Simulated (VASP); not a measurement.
**MnF2 with LDA + U: from relaxation to properties**

Aim: relax MnF2 with LDA + U, compute its properties on that cell and hold them against experiment. The steps: magnetic order: ferromagnetic, magnetic order: antiferromagnetic within the cell, magnetic order: antiferromagnetic, q = (0, 0, 1/2), magnetic order: antiferromagnetic, q = (1/2, 1/2, 1/2), magnetic order: antiferromagnetic, q = (1/2, 1/2, 0), the orders side by side, relaxing cell and atoms (LDA + U), second relaxation, density, ELF and potential (LDA + U), band structure (LDA + U), total and projected DOS (LDA + U), zone-centre phonons (LDA + U), optical spectrum (LDA + U), core-level energies (LDA + U) and bands along the symmetry lines (LDA + U), changed input. The start is a cell from a database of measured crystal structures.

Method: LDA, DFT+U (Mn d 5 eV), spin-polarised from a ferromagnetic start; plane waves and PAW (Mn_pv, F), in the first sound run; inputs show where later runs differ, in VASP 6.6.1.

The experiments to compare with:

“SENJU: a new time-of-flight single-crystal neutron diffractometer at J-PARC” (2016, pmc:4762571) quotes from earlier work for MnF2, tetragonal rutile type (bulk crystal): lattice constant a (a = b, quoted cell parameter) 4.874 Å [literature cell parameter quoted as background; measurement temperature not stated].

“Elastic and magnetic effects on the infrared phonon spectra of MnF2” (2009, arxiv:0910.3137) quotes from earlier work for MnF2, rutile, antiferromagnetic (literature value): Raman mode (Eg) 246.7 cm⁻¹ at 5 K [literature value from another sample]; Raman mode (A1g) 346.8 cm⁻¹ at 5 K [literature value from another sample]; infrared mode (Eu(1) TO) 158.5 cm⁻¹ at 300 K; infrared mode (Eu(2) TO) 255.1 cm⁻¹ at 300 K [weak mode, oscillator strength only 0.09]; infrared mode (A2u TO) 289.6 cm⁻¹ at 300 K; infrared mode (Eu(3) TO) 357.9 cm⁻¹ at 300 K.

## 1. The structure

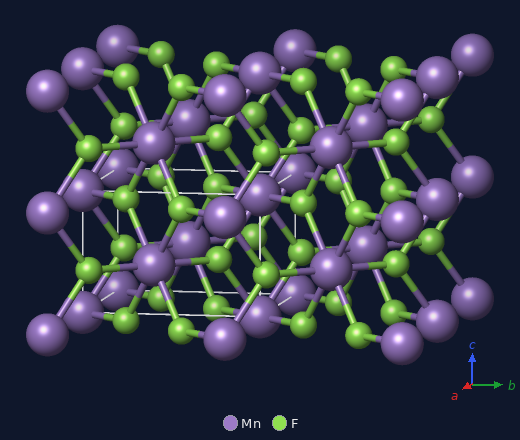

The cell as given, slightly off an axis (manganese light purple, fluorine green). 2×2×2 cells are drawn. Some periodic images of atoms are drawn too.

Coordinates:

```
Mn F
1.0
     4.87380    0.00000    0.00000
     0.00000    4.87380    0.00000
     0.00000    0.00000    3.31070
Mn F
2 4
Direct
  0.00000 0.00000 0.00000
  0.50000 0.50000 0.50000
  0.30530 0.30530 0.00000
  0.19470 0.80530 0.50000
  0.69470 0.69470 0.00000
  0.80530 0.19470 0.50000
```

## 2. Magnetic order: ferromagnetic

The properties of a magnet depend on its order, so a few collinear patterns are compared first on the cell as listed, beginning with all moments parallel. LDA, the lowest rung, knows the local density alone. A Hubbard U penalises fractional filling of the localised shell, which semilocal functionals favour.

The input, INCAR:

```
SYSTEM = MnF2
PREC = Accurate
ENCUT = 520
EDIFF = 1E-06
NELM = 100
ISMEAR = 0
SIGMA = 0.05
LREAL = .FALSE.
ALGO = Normal
GGA = CA
NBANDS = 41
ISPIN = 2
MAGMOM = 4 4 0 0 0 0
LDAU = .TRUE.
LDAUTYPE = 2
LDAUL = 2 -1
LDAUU = 5 0
LDAUJ = 0 0
LDAUPRINT = 1
LASPH = .TRUE.
LMAXMIX = 4
LORBIT = 11
LWAVE = .FALSE.
LCHARG = .FALSE.
KPAR = 8
ISIF = 2
```

The input, POSCAR:

```
MnF2
1.0
    4.8738000000      0.0000000000      0.0000000000
    0.0000000000      4.8738000000      0.0000000000
    0.0000000000      0.0000000000      3.3107000000
Mn F
2 4
Direct
    0.0000000000      0.0000000000      0.0000000000
    0.5000000000      0.5000000000      0.5000000000
    0.3053000000      0.3053000000      0.0000000000
    0.1947000000      0.8053000000      0.5000000000
    0.6947000000      0.6947000000      0.0000000000
    0.8053000000      0.1947000000      0.5000000000
```

The input, KPOINTS:

```
Automatic mesh
0
Gamma
5 5 7
0 0 0
```

Potentials, in the order of the species: Mn_pv and F (LDA family, release 64).

Command:

```sh
mpirun -np 8 vasp_std
```

Log:

```text
[banner, memory and clock lines left out]
running    8 mpi-ranks, on    1 nodes
 distrk:  each k-point on    1 cores,    8 groups
 distr:  one band on    1 cores,    1 groups

 POSCAR found type information on POSCAR MnF
 POSCAR found :  2 types and       6 ions
|                                                                             |
|           W    W    AA    RRRRR   N    N  II  N    N   GGGG   !!!           |
|           W    W   A  A   R    R  NN   N  II  NN   N  G    G  !!!           |
|           W    W  A    A  R    R  N N  N  II  N N  N  G       !!!           |
|           W WW W  AAAAAA  RRRRR   N  N N  II  N  N N  G  GGG   !            |
|           WW  WW  A    A  R   R   N   NN  II  N   NN  G    G                |
|           W    W  A    A  R    R  N    N  II  N    N   GGGG   !!!           |
|                                                                             |
|     For optimal performance we recommend to set                             |
|       NCORE = 2 up to number-of-cores-per-socket                            |
|     NCORE specifies how many cores store one orbital (NPAR=cpu/NCORE).      |
|     This setting can greatly improve the performance of VASP for DFT.       |
|     The default, NCORE=1 might be grossly inefficient on modern             |
|     multi-core architectures or massively parallel machines. Do your        |
|     Unfortunately you need to use the default for GW and RPA                |
|     calculations (for HF NCORE is supported but not extensively tested      |
|     yet).                                                                   |
|                                                                             |

 LDA part: xc-table for (Slater(with rela. corr.)+CA(PZ))
 , standard interpolation
 POSCAR, INCAR and KPOINTS ok, starting setup
 FFT: planning ... GRIDC
 FFT: planning ... GRID_SOFT
 FFT: planning ... GRID
 WAVECAR not read
 entering main loop
       N       E                     dE             d eps       ncg     rms          rms(c)
DAV:   1     0.678184921959E+03    0.67818E+03   -0.29653E+04  3960   0.150E+03
DAV:   2     0.224755895350E+02   -0.65571E+03   -0.60906E+03  4057   0.451E+02
DAV:   3    -0.375460145914E+02   -0.60022E+02   -0.59234E+02  4555   0.149E+02
DAV:   4    -0.385272233369E+02   -0.98121E+00   -0.98000E+00  4155   0.208E+01
DAV:   5    -0.385384769870E+02   -0.11254E-01   -0.11253E-01  4542   0.221E+00    0.223E+01
DAV:   6    -0.383841915699E+02    0.15429E+00   -0.15999E+01  4437   0.317E+01    0.181E+01
DAV:   7    -0.395337682373E+02   -0.11496E+01   -0.18644E+00  4135   0.135E+01    0.109E+01
DAV:   8    -0.393142010330E+02    0.21957E+00   -0.28884E-01  4469   0.563E+00    0.805E+00
DAV:   9    -0.397142634822E+02   -0.40006E+00   -0.97364E-02  4465   0.309E+00    0.810E-01
DAV:  10    -0.397231220557E+02   -0.88586E-02   -0.15216E-02  4283   0.790E-01    0.287E-01
DAV:  11    -0.397228222362E+02    0.29982E-03   -0.18653E-03  4248   0.291E-01    0.128E-01
DAV:  12    -0.397229876592E+02   -0.16542E-03   -0.26751E-04  4442   0.146E-01    0.517E-02
DAV:  13    -0.397230032293E+02   -0.15570E-04   -0.37006E-05  4261   0.451E-02    0.226E-02
DAV:  14    -0.397230036278E+02   -0.39853E-06   -0.55235E-06  4421   0.150E-02
   1 F= -.39723004E+02 E0= -.39723004E+02  d E =-.536010E-16  mag=    10.0000
```

Run time: 15 s. Hardware: 8 MPI ranks of Intel Xeon 6975P-C (Granite Rapids), shared host; peak memory 2 GiB.

Lines that name or quote the potential files are left out of all logs, and their timing lines are given in words.

From OUTCAR (step 2):

```text
ion  position               nearest neighbor table
   1  0.000  0.000  0.000-   3 2.10   5 2.10   4 2.13   6 2.13   4 2.13   6 2.13
   2  0.500  0.500  0.500-   4 2.10   6 2.10   5 2.13   3 2.13   3 2.13   5 2.13
   3  0.305  0.305  0.000-   1 2.10   2 2.13   2 2.13
   4  0.195  0.805  0.500-   2 2.10   1 2.13   1 2.13
   5  0.695  0.695  0.000-   1 2.10   2 2.13   2 2.13
   6  0.805  0.195  0.500-   2 2.10   1 2.13   1 2.13

  LATTYP: Found a simple tetragonal cell.
 ALAT       =     4.8738000000
 C/A-ratio  =     0.6792851574

 Subroutine GETGRP returns: Found 16 space group operations
 (whereof  8 operations were pure point group operations)

The static configuration has the point symmetry D_2h.
 The point group associated with its full space group is D_4h.

 Found     24 irreducible k-points:

   k-points           NKPTS =     24   k-points in BZ     NKDIM =     24   number of bands    NBANDS=     41

   dimension x,y,z NGX =    36 NGY =   36 NGZ =   28
   dimension x,y,z NGXF=    72 NGYF=   72 NGZF=   56

   ENCUT  =  520.0 eV  38.22 Ry    6.18 a.u.   9.06  9.06  6.16*2*pi/ulx,y,z

   NELECT =      54.0000    total number of electrons

 k-points in reciprocal lattice and weights: Automatic mesh
   0.00000000  0.00000000  0.00000000       0.006
   0.20000000  0.00000000  0.00000000       0.023
   0.40000000  0.00000000  0.00000000       0.023
   0.20000000  0.20000000  0.00000000       0.023
   0.40000000  0.20000000  0.00000000       0.046
   0.40000000  0.40000000  0.00000000       0.023
   0.00000000  0.00000000  0.14285714       0.011
   0.20000000  0.00000000  0.14285714       0.046
   0.40000000  0.00000000  0.14285714       0.046
[...]
0.40000000  0.20000000  0.42857143       0.091
   0.40000000  0.40000000  0.42857143       0.046

atom =   1  type =  1  l = 2

 onsite density matrix

spin component  1

  0.9715  0.0000 -0.0202  0.0000 -0.0000
  0.0000  0.9661  0.0000 -0.0174  0.0000
 -0.0202  0.0000  0.9608  0.0000 -0.0000
  0.0000 -0.0174  0.0000  0.9661  0.0000
 -0.0000  0.0000 -0.0000  0.0000  0.9484

spin component  2

  0.0437  0.0000 -0.0240  0.0000  0.0000
  0.0000  0.0361  0.0000 -0.0212  0.0000
 -0.0240  0.0000  0.0296  0.0000  0.0000
  0.0000 -0.0212  0.0000  0.0361  0.0000
  0.0000  0.0000  0.0000  0.0000  0.0136

 occupancies and eigenvectors

  o =  0.0117  v =  0.0000  0.0000  0.0000  0.0000  0.0000 -0.5995 -0.0000 -0.8003  0.0000  0.0000      0.0000  0.0000  0.0000  0.0000  0.0000  0.0000  0.0000  0.0000  0.0000  0.0000
  o =  0.0136  v =  0.0000  0.0000  0.0000  0.0000  0.0000 -0.0000  0.0000 -0.0000  0.0000 -1.0000      0.0000  0.0000  0.0000  0.0000  0.0000  0.0000  0.0000  0.0000  0.0000  0.0000
  o =  0.0148  v =  0.0000  0.0000  0.0000  0.0000  0.0000  0.0000 -0.7071  0.0000 -0.7071 -0.0000      0.0000  0.0000  0.0000  0.0000  0.0000  0.0000  0.0000  0.0000  0.0000  0.0000
  o =  0.0573  v =  0.0000  0.0000  0.0000  0.0000  0.0000  0.0000 -0.7071  0.0000  0.7071 -0.0000      0.0000  0.0000  0.0000  0.0000  0.0000  0.0000  0.0000  0.0000  0.0000  0.0000
  o =  0.0616  v =  0.0000  0.0000  0.0000  0.0000  0.0000 -0.8003 -0.0000  0.5995  0.0000  0.0000      0.0000  0.0000  0.0000  0.0000  0.0000  0.0000  0.0000  0.0000  0.0000  0.0000
  o =  0.9452  v = -0.6099  0.0000 -0.7925  0.0000 -0.0000  0.0000  0.0000  0.0000  0.0000  0.0000      0.0000  0.0000  0.0000  0.0000  0.0000  0.0000  0.0000  0.0000  0.0000  0.0000
  o =  0.9484  v =  0.0000 -0.0000 -0.0000 -0.0000  1.0000  0.0000  0.0000  0.0000  0.0000  0.0000      0.0000  0.0000  0.0000  0.0000  0.0000  0.0000  0.0000  0.0000  0.0000  0.0000
  o =  0.9487  v =  0.0000  0.7071 -0.0000  0.7071  0.0000  0.0000  0.0000  0.0000  0.0000  0.0000      0.0000  0.0000  0.0000  0.0000  0.0000  0.0000  0.0000  0.0000  0.0000  0.0000
  o =  0.9835  v =  0.0000  0.7071 -0.0000 -0.7071  0.0000  0.0000  0.0000  0.0000  0.0000  0.0000      0.0000  0.0000  0.0000  0.0000  0.0000  0.0000  0.0000  0.0000  0.0000  0.0000
  o =  0.9870  v = -0.7925  0.0000  0.6099  0.0000  0.0000  0.0000  0.0000  0.0000  0.0000  0.0000      0.0000  0.0000  0.0000  0.0000  0.0000  0.0000  0.0000  0.0000  0.0000  0.0000

atom =   2  type =  1  l = 2

 onsite density matrix

spin component  1

  0.9715  0.0000  0.0202  0.0000 -0.0000
  0.0000  0.9661  0.0000  0.0174  0.0000
  0.0202  0.0000  0.9608  0.0000 -0.0000
  0.0000  0.0174  0.0000  0.9661  0.0000
 -0.0000  0.0000 -0.0000  0.0000  0.9484

spin component  2

  0.0437  0.0000  0.0240  0.0000  0.0000
  0.0000  0.0361  0.0000  0.0212  0.0000
  0.0240  0.0000  0.0296  0.0000 -0.0000
  0.0000  0.0212  0.0000  0.0361  0.0000
  0.0000  0.0000 -0.0000  0.0000  0.0136

 occupancies and eigenvectors

  o =  0.0117  v =  0.0000  0.0000  0.0000  0.0000  0.0000 -0.5995 -0.0000  0.8003  0.0000  0.0000      0.0000  0.0000  0.0000  0.0000  0.0000  0.0000  0.0000  0.0000  0.0000  0.0000
  o =  0.0136  v =  0.0000  0.0000  0.0000  0.0000  0.0000 -0.0000  0.0000  0.0000  0.0000 -1.0000      0.0000  0.0000  0.0000  0.0000  0.0000  0.0000  0.0000  0.0000  0.0000  0.0000
  o =  0.0148  v =  0.0000  0.0000  0.0000  0.0000  0.0000  0.0000 -0.7071  0.0000  0.7071 -0.0000      0.0000  0.0000  0.0000  0.0000  0.0000  0.0000  0.0000  0.0000  0.0000  0.0000
  o =  0.0573  v =  0.0000  0.0000  0.0000  0.0000  0.0000  0.0000 -0.7071  0.0000 -0.7071 -0.0000      0.0000  0.0000  0.0000  0.0000  0.0000  0.0000  0.0000  0.0000  0.0000  0.0000
  o =  0.0616  v =  0.0000  0.0000  0.0000  0.0000  0.0000 -0.8003 -0.0000 -0.5995  0.0000  0.0000      0.0000  0.0000  0.0000  0.0000  0.0000  0.0000  0.0000  0.0000  0.0000  0.0000
  o =  0.9452  v = -0.6099  0.0000  0.7925  0.0000 -0.0000  0.0000  0.0000  0.0000  0.0000  0.0000      0.0000  0.0000  0.0000  0.0000  0.0000  0.0000  0.0000  0.0000  0.0000  0.0000
  o =  0.9484  v =  0.0000 -0.0000 -0.0000  0.0000 -1.0000  0.0000  0.0000  0.0000  0.0000  0.0000      0.0000  0.0000  0.0000  0.0000  0.0000  0.0000  0.0000  0.0000  0.0000  0.0000
  o =  0.9487  v =  0.0000  0.7071  0.0000 -0.7071 -0.0000  0.0000  0.0000  0.0000  0.0000  0.0000      0.0000  0.0000  0.0000  0.0000  0.0000  0.0000  0.0000  0.0000  0.0000  0.0000
  o =  0.9835  v =  0.0000 -0.7071  0.0000 -0.7071  0.0000  0.0000  0.0000  0.0000  0.0000  0.0000      0.0000  0.0000  0.0000  0.0000  0.0000  0.0000  0.0000  0.0000  0.0000  0.0000
  o =  0.9870  v = -0.7925  0.0000 -0.6099  0.0000  0.0000  0.0000  0.0000  0.0000  0.0000  0.0000      0.0000  0.0000  0.0000  0.0000  0.0000  0.0000  0.0000  0.0000  0.0000  0.0000

 average (electrostatic) potential at core
       1 -71.8567       2 -71.8567       3 -76.9562       4 -76.9562       5 -76.9562
       6 -76.9562

 E-fermi :   1.8204

 spin component 1
 k-point     1 :       0.0000    0.0000    0.0000
  band No.  band energies     occupation
    ...
     28      -0.7245      1.00000
     29      -0.0978      1.00000
     30       1.0002      1.00000
     31       1.0002      1.00000
     32       1.5557      1.00000
     33       3.9764      0.00000
     34       9.2596      0.00000
     35       9.2596      0.00000
     36      10.6850      0.00000
     37      12.0801      0.00000
    ...

 k-point     2 :       0.2000    0.0000    0.0000
  band No.  band energies     occupation
    ...
     28      -0.4305      1.00000
     29      -0.1753      1.00000
     30       0.9472      1.00000
     31       0.9602      1.00000
     32       1.4128      1.00000
     33       4.4599      0.00000
     34       8.4566      0.00000
     35       9.5205      0.00000
     36      10.9274      0.00000
     37      12.6002      0.00000
    ...

 k-point     3 :       0.4000    0.0000    0.0000
  band No.  band energies     occupation
    ...
     28      -0.4083      1.00000
     29       0.3118      1.00000
     30       0.8656      1.00000
     31       0.8804      1.00000
     32       0.9779      1.00000
     33       5.6341      0.00000
     34       7.0685      0.00000
     35      10.1879      0.00000
     36      10.8179      0.00000
     37      12.6008      0.00000
    ...

 k-point     4 :       0.2000    0.2000    0.0000
  band No.  band energies     occupation
    ...
     28      -0.2821      1.00000
     29      -0.2232      1.00000
     30       0.8724      1.00000
     31       0.9981      1.00000
     32       1.2512      1.00000
     33       4.9115      0.00000
     34       8.5646      0.00000
     35       8.8791      0.00000
     36      10.9922      0.00000
     37      12.7961      0.00000
    ...

 k-point     5 :       0.4000    0.2000    0.0000
  band No.  band energies     occupation
    ...
     28      -0.3657      1.00000
     29       0.2087      1.00000
     30       0.8028      1.00000
     31       0.8718      1.00000
     32       0.9518      1.00000
     33       6.0075      0.00000
     34       7.3573      0.00000
     35       9.4262      0.00000
     36      10.2956      0.00000
     37      13.0355      0.00000
    ...

 k-point     6 :       0.4000    0.4000    0.0000
  band No.  band energies     occupation
    ...
     28      -0.3431      1.00000
     29       0.1764      1.00000
     30       0.4307      1.00000
     31       0.9499      1.00000
     32       0.9947      1.00000
     33       6.9321      0.00000
     34       7.9142      0.00000
     35       8.4103      0.00000
     36       9.2309      0.00000
     37      14.1677      0.00000
    ...

  Total       -1.9088386     -1.9088386     -2.3568928      0.0000000      0.0000000      0.0000000
  in kB      -38.8888020    -38.8888020    -48.0170161      0.0000000      0.0000000      0.0000000
  external PRESSURE =     -41.9315401 kB  Pullay stress =       0.0000000 kB

  energy-cutoff  :      520.00
  volume of cell :       78.64
      direct lattice vectors                 reciprocal lattice vectors
     4.873800000  0.000000000  0.000000000     0.205178711  0.000000000  0.000000000
     0.000000000  4.873800000  0.000000000     0.000000000  0.205178711  0.000000000
     0.000000000  0.000000000  3.310700000     0.000000000  0.000000000  0.302050926

 POSITION                                       TOTAL-FORCE (eV/Angst)
 -----------------------------------------------------------------------------------
      0.00000      0.00000      0.00000         0.000000      0.000000      0.000000
      2.43690      2.43690      1.65535         0.000000      0.000000      0.000000
      1.48797      1.48797      0.00000         0.021168      0.021168     -0.000000
      0.94893      3.92487      1.65535        -0.021168      0.021168     -0.000000
      3.38583      3.38583      0.00000        -0.021168     -0.021168      0.000000
      3.92487      0.94893      1.65535         0.021168     -0.021168      0.000000
 -----------------------------------------------------------------------------------
    total drift:                                0.000000      0.000000      0.000000

  FREE ENERGIE OF THE ION-ELECTRON SYSTEM (eV)
  ---------------------------------------------------
  free  energy   TOTEN  =       -39.7230036278 eV

  energy  without entropy=      -39.7230036278  energy(sigma->0) =      -39.72300363

 total charge
# of ion       s       p       d       tot
------------------------------------------
    1        0.172   6.153   4.953  11.278
    2        0.172   6.153   4.953  11.278
    3        1.724   4.351   0.000   6.075
    4        1.724   4.351   0.000   6.075
    5        1.724   4.351   0.000   6.075
    6        1.724   4.351   0.000   6.075
--------------------------------------------------
tot          7.241  29.710   9.906  46.857

 magnetization (x)
# of ion       s       p       d       tot
------------------------------------------
    1        0.020   0.018   4.645   4.682
    2        0.020   0.018   4.645   4.682
    3        0.006   0.049   0.000   0.055
    4        0.006   0.049   0.000   0.055
    5        0.006   0.049   0.000   0.055
    6        0.006   0.049   0.000   0.055
--------------------------------------------------
tot          0.063   0.230   9.289   9.583

[... 6 further parts left out ...]
```

The gap is read on the k-mesh alone, so it is an upper bound where the band edges lie off the mesh. At this level the cell is under a tension of 4.2 GPa, so at these settings it is away from equilibrium.

Numbers from this step:

| Item | Value |
| --- | --- |
| SCF cycles | 14 |
| electrons | 54 |
| bands | 41 |
| irreducible k-points | 24 |
| symmetry operations | 16 |
| free energy (TOTEN) | -39.72 eV |
| Fermi energy | 1.820 eV |
| pressure | -4.193 GPa |
| moment of the cell, from the last line of the log | 10 μB |
| metallic | no |
| valence top at k | 0, 0, 0 |
| conduction bottom at k | 0, 0, 0 |
| least direct gap at k | 0, 0, 0 |
| gap on the k-mesh | 2.421 eV |
| least direct gap on the k-mesh | 2.421 eV |

Spin moment in the PAW sphere by atom:

| atom | spin moment in the PAW sphere (μB) |
| --- | --- |
| Mn1 | 4.68 |
| Mn2 | 4.68 |
| F3 | 0.06 |
| F4 | 0.06 |
| F5 | 0.06 |
| F6 | 0.06 |

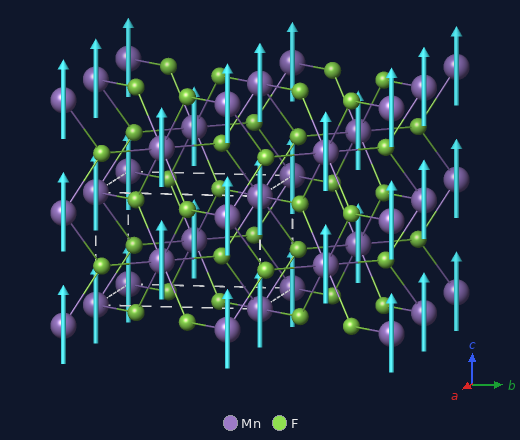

Spin moment in the PAW sphere as arrows, the longest 4.68 μB. Up and down stand for the sign. Arrows give size and sign along the axis of quantisation, drawn up and down the page. 2×2×2 cells are drawn. Some periodic images of atoms are drawn too.

The run ends ferromagnetic with a largest moment of 4.68 μB, and the mesh shows a gap of 2.42 eV.

(Part 1 of 14 ends here.)

[Lines on the potential files, build, host, timing and source positions are cut from VASP's logs without a mark.]

[Logs are printed without paths, hosts, clocks, repeated set-up lines and the standing remarks that a program may print on its own settings, such as how far it seeks lower states.]

[Hosts, paths, dates, database ids (printed as entryN), source tags and the programs' standing remarks are cut or masked in the printed files.]

[A measured line is paired with the nearest computed mode of its activity, which favours agreement.]

[In band tables of VASP the shares of atoms and orbitals are scaled to a sum of 1 inside the atoms' spheres.]
